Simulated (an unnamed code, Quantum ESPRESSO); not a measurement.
# Lattice dynamics of KI (Pm-3m) in two programs, part 2 of 4

Aim: the phonon dispersion of KI (Pm-3m), checked by a second program.

Quantum ESPRESSO 7.5; DFT LDA, scalar-relativistic, plane waves, JTH PAW pseudopotentials.

So far. Step 2 (A first look): A gap of 3.0 eV opens on this mesh, so the crystal is taken as an insulator; the start stands at -1.6 GPa. Step 4 (Self-consistent run for the response): The cell stands at 0.0060 GPa, close enough for phonons. The relaxed cell has a = 4.124 Å (conventional setting).

## (5) Phonons on a q mesh

Linear response treats each wavevector in the unit cell, with no supercell; the 2×2×2 mesh fixes the range of the force constants to be had.

ph.in

```
phonons
&INPUTPH
  prefix = 'x'
  outdir = './tmp'
  fildyn = 'x.dyn'
  tr2_ph = 1.0d-18
  epsil  = .true.
  ldisp  = .true.
  nq1    = 2
  nq2    = 2
  nq3    = 2
/
```

The run is started by

```bash
$ OMP_NUM_THREADS=1 mpirun -n 4 ph.x -nk 4 -in ph.in > ph.out
```

Numbers of over 12 decimals in the logs are rounded to 6 here.

Log:

```text
[banners, grids, parts of the stress and lines that vanish by symmetry left out]
[banner, memory and clock lines left out]
Program PHONON v.7.5

     ./tmp/x.save/

     file K.upf: wavefunction(s)  3S 4S 3P 4P 0D renormalized
     file I.upf: wavefunction(s)  0S 0P renormalized

     IMPORTANT: XC functional enforced from input :
     Exchange-correlation= PW
                           (   1   4   0   0   0   0   0)
     Any further DFT definition will be discarded
     Please, verify this is what you really want

     G-vector sticks info

     Check: negative core charge=   -0.000001

     negative rho (up, down):  4.853E-03 0.000E+00
     Reading collected, re-writing distributed wavefunctions in ./tmp/

     Dynamical matrices for ( 2, 2, 2)  uniform grid of q-points
     (   4 q-points):
       N         xq(1)         xq(2)         xq(3)
       1   0.000000000   0.000000000   0.000000000
       2   0.000000000   0.000000000  -0.500000000
[...]
Number and degeneracy of irreps per q-point
       N         xq(1)         xq(2)         xq(3)   N irreps
       1   0.000000000   0.000000000   0.000000000       2
        3   3
       2   0.000000000   0.000000000  -0.500000000       4
[...]
3   0.000000000  -0.500000000  -0.500000000       4
[...]
4  -0.500000000  -0.500000000  -0.500000000       2
        3   3

     Calculation of q =    0.0000000   0.0000000   0.0000000

     phonons

     bravais-lattice index     =            0
     lattice parameter (alat)  =       7.7936  a.u.
     unit-cell volume          =     473.3816 (a.u.)^3
     number of atoms/cell      =            2
     number of atomic types    =            2
     kinetic-energy cut-off    =      40.0000  Ry
     charge density cut-off    =     200.0000  Ry
     convergence threshold     =      1.0E-18
     beta                      =       0.7000
     number of iterations used =            4
     Exchange-correlation= PW
                           (   1   4   0   0   0   0   0)

     celldm(1)=    7.79358  celldm(2)=    0.00000  celldm(3)=    0.00000
     celldm(4)=    0.00000  celldm(5)=    0.00000  celldm(6)=    0.00000

     crystal axes: (cart. coord. in units of alat)
               a(1) = (  1.0000  0.0000  0.0000 )
               a(2) = (  0.0000  1.0000  0.0000 )
               a(3) = (  0.0000  0.0000  1.0000 )

     reciprocal axes: (cart. coord. in units 2 pi/alat)
               b(1) = (  1.0000  0.0000  0.0000 )
               b(2) = (  0.0000  1.0000  0.0000 )
               b(3) = (  0.0000  0.0000  1.0000 )

     Atoms inside the unit cell:

     Cartesian axes

     site n.  atom      mass           positions (alat units)
        1  K      39.0983   tau(    1) = (    0.00000    0.00000    0.00000  )
        2  I     126.9045   tau(    2) = (    0.50000    0.50000    0.50000  )

     Computing dynamical matrix for
                    q = (   0.0000000   0.0000000   0.0000000 )

     49 Sym.Ops. (with q -> -q+G )

     G cutoff =  307.7121  (  22647 G-vectors)     FFT grid: ( 36, 36, 36)
     G cutoff =  246.1696  (  16279 G-vectors)  smooth grid: ( 32, 32, 32)
     number of k points=    20

     PseudoPot. # 1 for K  read from file:
     ./pseudo/K.upf
     Pseudo is Projector augmented-wave + core cor, Zval =  9.0
     Shape of augmentation charge: SINC**2

     PseudoPot. # 2 for I  read from file:
     ./pseudo/I.upf
     Pseudo is Projector augmented-wave + core cor, Zval =  7.0
     Shape of augmentation charge: SINC**2

     Mode symmetry, O_h (m-3m)  point group:

     Electric field:
     Dielectric constant
     Born effective charges in two ways

     Atomic displacements:
     There are    2 irreducible representations

     Representation     1      3 modes -  To be done

     Representation     2      3 modes -  To be done

     Alpha used in Ewald sum =   2.0000

     negative rho (up, down):  4.853E-03 0.000E+00

     Electric Fields Calculation

      thresh= 1.000E-02 alpha_mix =  0.700 |ddv_scf|^2 =  4.427E-07

      [... iterations left out ...]
      thresh= 6.013E-10 alpha_mix =  0.700 |ddv_scf|^2 =  3.886E-19

     End of electric fields calculation

          Dielectric constant in cartesian axis

          (       3.617996904       0.000000000       0.000000000 )
          (       0.000000000       3.617996904       0.000000000 )
          (       0.000000000       0.000000000       3.617996904 )

          Effective charges (d Force / dE) in cartesian axis without acoustic sum rule applied (asr)

           atom    1  K     Mean Z*:        1.23035
      Ex  (        1.23035        0.00000        0.00000 )
      Ey  (        0.00000        1.23035        0.00000 )
      Ez  (        0.00000        0.00000        1.23035 )
           atom    2  I     Mean Z*:       -1.24750
      Ex  (       -1.24750        0.00000        0.00000 )
      Ey  (        0.00000       -1.24750        0.00000 )
      Ez  (        0.00000        0.00000       -1.24750 )

          Effective charges Sum: Mean:       -0.01715
             -0.01715        0.00000        0.00000
              0.00000       -0.01715        0.00000
              0.00000        0.00000       -0.01715

          Effective charges (d Force / dE) in cartesian axis with asr applied:
           atom    1  K     Mean Z*:        1.23893
      E*x (        1.23893        0.00000        0.00000 )
      E*y (        0.00000        1.23893        0.00000 )
      E*z (        0.00000        0.00000        1.23893 )
           atom    2  I     Mean Z*:       -1.23893
      E*x (       -1.23893        0.00000        0.00000 )
      E*y (        0.00000       -1.23893        0.00000 )
      E*z (        0.00000        0.00000       -1.23893 )

     Representation #   1 modes #   1   2   3

     Self-consistent Calculation

[...]
[... iterations left out ...]
[...]
End of self-consistent calculation

     Convergence has been achieved

     Representation #   2 modes #   4   5   6

     Self-consistent Calculation

[...]
End of self-consistent calculation

     Convergence has been achieved

     Number of q in the star =    1
     List of q in the star:
[...]
Dielectric constant in cartesian axis

          (       3.617996904       0.000000000       0.000000000 )
          (       0.000000000       3.617996904       0.000000000 )
          (       0.000000000       0.000000000       3.617996904 )

          Effective charges (d Force / dE) in cartesian axis without acoustic sum rule applied (asr)

           atom    1  K     Mean Z*:        1.23035
      Ex  (        1.23035        0.00000        0.00000 )
      Ey  (        0.00000        1.23035        0.00000 )
      Ez  (        0.00000        0.00000        1.23035 )
           atom    2  I     Mean Z*:       -1.24750
      Ex  (       -1.24750        0.00000        0.00000 )
      Ey  (        0.00000       -1.24750        0.00000 )
      Ez  (        0.00000        0.00000       -1.24750 )

          Effective charges Sum: Mean:       -0.01715
             -0.01715        0.00000        0.00000
              0.00000       -0.01715        0.00000
              0.00000        0.00000       -0.01715

          Effective charges (d Force / dE) in cartesian axis with asr applied:
           atom    1  K     Mean Z*:        1.23893
      E*x (        1.23893        0.00000        0.00000 )
      E*y (        0.00000        1.23893        0.00000 )
      E*z (        0.00000        0.00000        1.23893 )
           atom    2  I     Mean Z*:       -1.23893
      E*x (       -1.23893        0.00000        0.00000 )
      E*y (        0.00000       -1.23893        0.00000 )
      E*z (        0.00000        0.00000       -1.23893 )

          Effective charges (d P / du) in cartesian axis

           atom      1K
      Px  (        1.23035        0.00000        0.00000 )
      Py  (        0.00000        1.23035        0.00000 )
      Pz  (        0.00000        0.00000        1.23035 )
           atom      2I
      Px  (       -1.24750        0.00000        0.00000 )
      Py  (        0.00000       -1.24750        0.00000 )
      Pz  (        0.00000        0.00000       -1.24750 )

     Diagonalizing the dynamical matrix

     q = (    0.000000000   0.000000000   0.000000000 )

 **************************************************************************
     freq (    1) =       0.025111 [THz] =       0.837625 [cm-1]
     freq (    2) =       0.025111 [THz] =       0.837625 [cm-1]
     freq (    3) =       0.025111 [THz] =       0.837625 [cm-1]
     freq (    4) =       2.647392 [THz] =      88.307482 [cm-1]
     freq (    5) =       2.647392 [THz] =      88.307482 [cm-1]
     freq (    6) =       2.647392 [THz] =      88.307482 [cm-1]
 **************************************************************************

     Mode symmetry, O_h (m-3m)  point group:

     freq (   1-   3) =          0.8  [cm-1]   --> T_1u G_15  G_4- I
     freq (   4-   6) =         88.3  [cm-1]   --> T_1u G_15  G_4- I

     Calculation of q =    0.0000000   0.0000000  -0.5000000
     [... set-up and bands at k+q left out ...]

     Mode symmetry, D_4h(4/mmm) point group:

     Atomic displacements:
     There are    4 irreducible representations

[...]
Message from routine init_vloc:
     Interpolation table for Vloc re-allocated

     Alpha used in Ewald sum =   2.0000

     negative rho (up, down):  4.853E-03 0.000E+00

     Representation #   1 mode #   1

[...]
Convergence has been achieved

     Representation #   2 modes #   2   3

[...]
Convergence has been achieved

     Representation #   3 mode #   4

[...]
Convergence has been achieved

     Representation #   4 modes #   5   6

[...]
Convergence has been achieved

     Number of q in the star =    3
     List of q in the star:
[...]
Diagonalizing the dynamical matrix

     q = (    0.000000000   0.000000000  -0.500000000 )

[...]
freq (    1) =       1.135155 [THz] =      37.864703 [cm-1]
     freq (    2) =       1.135155 [THz] =      37.864703 [cm-1]
     freq (    3) =       2.203269 [THz] =      73.493158 [cm-1]
     freq (    4) =       2.203269 [THz] =      73.493158 [cm-1]
     freq (    5) =       2.452143 [THz] =      81.794703 [cm-1]
     freq (    6) =       4.132688 [THz] =     137.851627 [cm-1]
[...]
Mode symmetry, D_4h(4/mmm) point group:

     freq (   1-   2) =         37.9  [cm-1]   --> E_g  X_5  M_5
     freq (   3-   4) =         73.5  [cm-1]   --> E_u  X_5' M_5'
     freq (   5-   5) =         81.8  [cm-1]   --> A_1g X_1  M_1
     freq (   6-   6) =        137.9  [cm-1]   --> A_2u X_4' M_4'

     Calculation of q =    0.0000000  -0.5000000  -0.5000000
     [... set-up and bands at k+q left out ...]

     Mode symmetry, D_4h(4/mmm) point group:

     Atomic displacements:
     There are    4 irreducible representations

[...]
Alpha used in Ewald sum =   2.0000

     negative rho (up, down):  4.853E-03 0.000E+00

     Representation #   1 mode #   1

[...]
Convergence has been achieved

     Representation #   2 mode #   2

[...]
Convergence has been achieved

     Representation #   3 modes #   3   4

[...]
Convergence has been achieved

     Representation #   4 modes #   5   6

[...]
Convergence has been achieved

     Number of q in the star =    3
     List of q in the star:
[...]
3  -0.500000000   0.000000000  -0.500000000

     Diagonalizing the dynamical matrix

     q = (    0.000000000  -0.500000000  -0.500000000 )

[...]
freq (    1) =       0.837624 [THz] =      27.940124 [cm-1]
     freq (    2) =       1.959353 [THz] =      65.356992 [cm-1]
     freq (    3) =       1.959353 [THz] =      65.356992 [cm-1]
     freq (    4) =       2.097894 [THz] =      69.978204 [cm-1]
     freq (    5) =       3.254390 [THz] =     108.554763 [cm-1]
     freq (    6) =       3.254390 [THz] =     108.554763 [cm-1]
[...]
Mode symmetry, D_4h(4/mmm) point group:

     freq (   1-   1) =         27.9  [cm-1]   --> B_1u X_2' M_2'
     freq (   2-   3) =         65.4  [cm-1]   --> E_u  X_5' M_5'
     freq (   4-   4) =         70.0  [cm-1]   --> A_2u X_4' M_4'
     freq (   5-   6) =        108.6  [cm-1]   --> E_u  X_5' M_5'

     Calculation of q =   -0.5000000  -0.5000000  -0.5000000
     [... set-up and bands at k+q left out ...]

     Mode symmetry, O_h (m-3m)  point group:

     Atomic displacements:
     There are    2 irreducible representations

     Representation     1      3 modes -  To be done

     Representation     2      3 modes -  To be done

     Alpha used in Ewald sum =   2.0000

     negative rho (up, down):  4.853E-03 0.000E+00

     Representation #   1 modes #   1   2   3

     Self-consistent Calculation

[...]
[... iterations left out ...]
[...]
End of self-consistent calculation

     Convergence has been achieved

     Representation #   2 modes #   4   5   6

     Self-consistent Calculation

      thresh= 1.000E-02 alpha_mix =  0.700 |ddv_scf|^2 =  1.820E-06

      [... iterations left out ...]
      thresh= 2.884E-10 alpha_mix =  0.700 |ddv_scf|^2 =  3.924E-21

     End of self-consistent calculation

     Convergence has been achieved

     Number of q in the star =    1
     List of q in the star:
          1  -0.500000000  -0.500000000  -0.500000000

     Diagonalizing the dynamical matrix

     q = (   -0.500000000  -0.500000000  -0.500000000 )

 **************************************************************************
     freq (    1) =       2.137206 [THz] =      71.289531 [cm-1]
     freq (    2) =       2.137206 [THz] =      71.289531 [cm-1]
     freq (    3) =       2.137206 [THz] =      71.289531 [cm-1]
     freq (    4) =       3.083469 [THz] =     102.853440 [cm-1]
     freq (    5) =       3.083469 [THz] =     102.853440 [cm-1]
     freq (    6) =       3.083469 [THz] =     102.853440 [cm-1]
 **************************************************************************

     Mode symmetry, O_h (m-3m)  point group:

     freq (   1-   3) =         71.3  [cm-1]   --> T_2g G_25' G_5+
     freq (   4-   6) =        102.9  [cm-1]   --> T_1u G_15  G_4-
```

This step gave:

```yaml
miss_of_the_charge_sum_rule: 0.01715 e
largest_acoustic_frequency_at_the_zone_centre_before_the_sum_rule: 0.84 cm⁻¹
highest_optical_zone_centre_mode_no_lo_to_term: 88.31 cm⁻¹
lowest_optical_zone_centre_mode: 88.31 cm⁻¹
mean_high_frequency_dielectric_constant: 3.618
largest_born_charge_in_size_third_of_the_trace: 1.248 e
lowest_mode_on_the_q_mesh_acoustic_ones_at_the_zone_centre_apart: 27.94 cm⁻¹
```

Frequencies (cm⁻¹) at each irreducible wavevector; negative means imaginary. Frequencies by wavevector:

```tsv
q (fractions)	star	mode 1	mode 2	mode 3	mode 4	mode 5	mode 6
0 0 0	1	0.84	0.84	0.84	88.31	88.31	88.31
0 0 -0.5	3	37.86	37.86	73.49	73.49	81.79	137.8
0 -0.5 -0.5	3	27.94	65.36	65.36	69.98	108.5	108.5
-0.5 -0.5 -0.5	1	71.29	71.29	71.29	102.8	102.8	102.8
```

Born charge (rows field, columns displacement), before the sum rule (e), principal values of the symmetric part by kind of site:

```tsv
atom	atoms with these values	low	middle	high	mean
K1	1	1.23	1.23	1.23	1.23
I2	1	-1.25	-1.25	-1.25	-1.25
```

In full for K1:

```
1.23 0.00 0.00
0.00 1.23 0.00
0.00 0.00 1.23
```

High-frequency dielectric tensor:

```
3.62 0.00 0.00
0.00 3.62 0.00
0.00 0.00 3.62
```

The acoustic modes at Γ come out as far as 0.8 cm⁻¹ from zero, where they should vanish, a small numerical error; the Born charges miss their sum rule by 0.017 e, which is good.

## (6) Fourier transform to real space

The dynamical matrices of the mesh are Fourier-transformed to force constants in real space, after the long-range dipole part is taken out.

q2r.in

```
&INPUT
  fildyn = 'x.dyn'
  zasr   = 'simple'
  flfrc  = 'x.fc'
/
```

The run is started by

```bash
$ q2r.x < q2r.in > q2r.out
```

Log:

```text
[banners, grids, parts of the stress and lines that vanish by symmetry left out]
[banner, memory and clock lines left out]
Program Q2R v.7.5

  reading grid info from file x.dyn0

  reading force constants from file x.dyn1
 macroscopic fields = T
   3.61800   0.00000   0.00000
   0.00000   3.61800   0.00000
[...]
na=            1
[...]
na=            2
[...]
0.00000  -1.24750   0.00000
   0.00000   0.00000  -1.24750
  alpha Ewald:    1.538560
  nqs=            1
 q=   0.00000000  0.00000000  0.00000000
  reading force constants from file x.dyn2
  alpha Ewald:    1.538560
  nqs=            3
 q=   0.00000000  0.00000000 -0.50000000
[...]
reading force constants from file x.dyn3
  alpha Ewald:    1.538560
  nqs=            3
[...]
q=  -0.50000000  0.00000000 -0.50000000
  reading force constants from file x.dyn4
  alpha Ewald:    1.538560
  nqs=            1
 q=  -0.50000000 -0.50000000 -0.50000000

      q-space grid ok, #points =    8

      fft-check success (sum of imaginary terms < 10^-12)
```

## (7) Dispersion

From the force constants any wavevector is cheap; points of the mesh come back as solved, but for the sum rule and, in polar crystals, the LO-TO term at Γ; the rest is interpolation.

matdyn.in

```
&INPUT
  asr              = 'simple'
  flfrc            = 'x.fc'
  flfrq            = 'x.freq'
  flvec            = 'x.modes'
  q_in_band_form   = .true.
  q_in_cryst_coord = .true.
/
8
  0.0000000   0.0000000   0.0000000  12  ! GAMMA
  0.0000000   0.5000000   0.0000000  12  ! X
  0.5000000   0.5000000   0.0000000  12  ! M
  0.0000000   0.0000000   0.0000000  12  ! GAMMA
  0.5000000   0.5000000   0.5000000  12  ! R
  0.0000000   0.5000000   0.0000000   1  ! X
  0.5000000   0.5000000   0.5000000  12  ! R
  0.5000000   0.5000000   0.0000000   1  ! M
```

The run is started by

```bash
$ matdyn.x -in matdyn.in > matdyn.out
```

Log:

```text
[banner, memory and clock lines left out]
Program MATDYN v.7.5

 mass for atomic type   1 not given; uses mass from file x.fc
 mass for atomic type   2 not given; uses mass from file x.fc
```

Read from the output:

```yaml
lowest_frequency_on_the_path: 0 cm⁻¹
```

Matdyn.x, sum rule simple. Phonon branches along the path, in cm⁻¹:

```tsv
point	branch 1	branch 2	branch 3	branch 4	branch 5	branch 6
Γ	0	0	0	88	88	133
X	38	38	74	74	82	138
M	28	65	65	70	108	108
Γ	0	0	0	88	88	133
R	71	71	71	103	103	103
X	38	38	74	74	82	138
jump to R	71	71	71	103	103	103
M	28	65	65	70	108	108
```

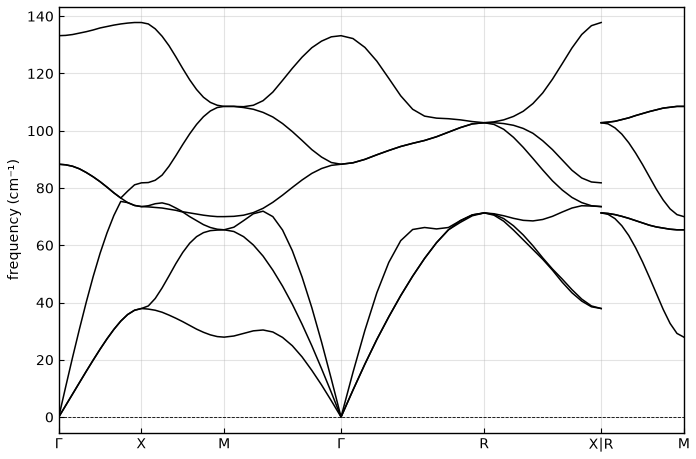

Phonon branches along the path.

All branches are real along the path.

## (8) Sums over the zone

Sums over the zone need many more wavevectors than were solved, so the interpolation is sampled on a dense mesh.

matdyn.in

```
&INPUT
  asr    = 'simple'
  flfrc  = 'x.fc'
  dos    = .true.
  fldos  = 'x.dos'
  nk1    = 11
  nk2    = 11
  nk3    = 11
  deltaE = 1.0
/
```

The run is started by

```bash
$ matdyn.x -in matdyn.in > matdyn.out
```

Log:

```text
[banner, memory and clock lines left out]
Program MATDYN v.7.5

 mass for atomic type   1 not given; uses mass from file x.fc
 mass for atomic type   2 not given; uses mass from file x.fc
```

Read from the output:

- share of modes beyond 3i cm⁻¹ on the dense interpolated mesh: 0
- zero-point energy per atom: 14.07 meV
- heat capacity at 300 K: 24.64 J/(mol atoms K)
- vibrational entropy at 300 K: 52.45 J/(mol atoms K)

The phonon density of states has structure finer than the step of the table below, so its rows give means over 5 cm⁻¹, whole bins alone (the curve runs from 0 to 138 cm⁻¹). Peaks (cm⁻¹: height): total 35.0: 0.0686, 68.0: 0.191, 75.0: 0.0771, 102.0: 0.0856; I 35.0: 0.0640, 68.0: 0.171; K 73.0: 0.0631, 76.0: 0.0654, 91.0: 0.0556, 102.0: 0.0753, 105.0: 0.0648.

Tetrahedra. The phonon density of states by wavenumber; means over each step; values in 1/cm⁻¹/cell:

```tsv
wavenumber (cm⁻¹)	total	I	K
5	3.3e-4	2.5e-4	7.6e-5
10	0.00158	0.00123	3.5e-4
15	0.00381	0.00299	8.2e-4
20	0.00831	0.00665	0.00167
25	0.0157	0.0129	0.00280
30	0.0388	0.0347	0.00413
35	0.0660	0.0615	0.00449
40	0.0531	0.0494	0.00373
45	0.0473	0.0437	0.00359
50	0.0455	0.0418	0.00362
55	0.0472	0.0433	0.00391
60	0.0513	0.0469	0.00440
65	0.0721	0.0656	0.00646
70	0.131	0.105	0.0257
75	0.0695	0.0140	0.0554
80	0.0594	0.00736	0.0521
85	0.0626	0.0106	0.0520
90	0.0580	0.00897	0.0490
95	0.0527	0.00769	0.0450
100	0.0646	0.00849	0.0562
105	0.0666	0.00717	0.0594
110	0.0498	0.00337	0.0464
115	0.0347	0.00145	0.0333
120	0.0281	0.00142	0.0267
125	0.0263	0.00184	0.0244
130	0.0248	0.00239	0.0224
135	0.0119	7.7e-4	0.0111
```

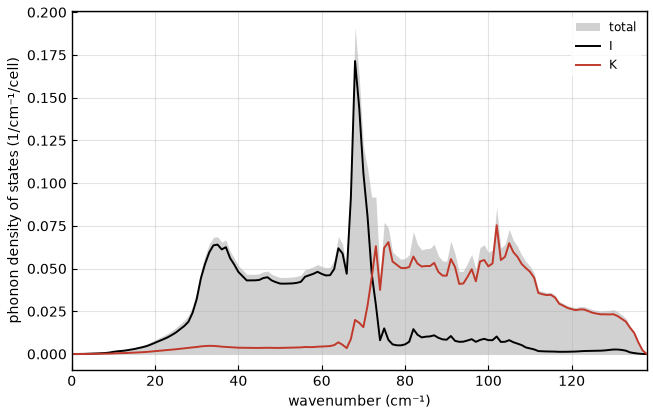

Phonon density of states, plotted against wavenumber.

Harmonic thermodynamic functions per atom, summed over the density of states scaled to three modes an atom; melting is ignored. Thermodynamic functions:

```tsv
T (K)	F_vib (meV/atom)	S (J/mol-atom/K)	C_V (J/mol-atom/K)
0	14.07	0	0
50	11.72	12.33	16.92
100	1.48	26.23	22.39
200	-35.02	42.53	24.26
300	-84.58	52.45	24.64
400	-142.8	59.56	24.77
500	-207.5	65.1	24.83
600	-277.4	69.63	24.87
700	-351.6	73.46	24.89
800	-429.5	76.79	24.9
900	-510.6	79.72	24.91
1000	-594.6	82.34	24.91
```

At 300 K the heat capacity has reached 99 % of the Dulong-Petit value.

(Part 2 of 4 ends here.)

[Host names and launcher messages were left out of these logs when they were recorded.]

[Logs are printed without paths, hosts, clocks, repeated set-up lines and the standing remarks that a program may print on its own settings, such as how far it seeks lower states.]

[Hosts, paths, dates, database ids (printed as entryN), source tags and the programs' standing remarks are cut or masked in the printed files.]
